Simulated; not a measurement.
# Which phonons of LuH₂ the electrons damp

LuH₂ (space group Fm3̄m, No. 225); a = 4.958 Å. Computed with PBEsol: phonons by linear response on 3 × 3 × 3 wavevectors and couplings interpolated to a 16 × 16 × 16 mesh, at the computed lattice constants. The area of each dot shows the half width of that phonon.

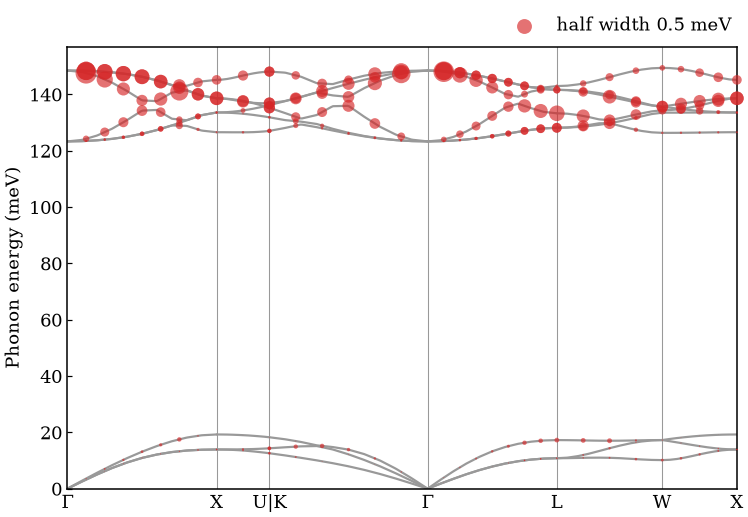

Phonons decay into electron–hole pairs, which gives them a width. The largest half width on these lines is 1.0 meV, for a phonon of 147.6 meV between Γ and X, about 12 % of the way from Γ. Dots stand at the 32 wavevectors for which widths are at hand; bare stretches of the lines say nothing on damping. Summed over the whole zone the coupling constant is λ = 0.27. Halving the mesh of the coupling within this run changes λ by 2 %, so it is settled no better than that.

Cost of the run (DFPT phonons and electron-phonon coupling, PBEsol, LuH2, 3 atoms, k-mesh 9×9×9, cutoff 420 eV, q-mesh 3×3×3, dense mesh 16×16×16): 2.5 min of wall time on 4 threads of Arm Neoverse V1, shared host.
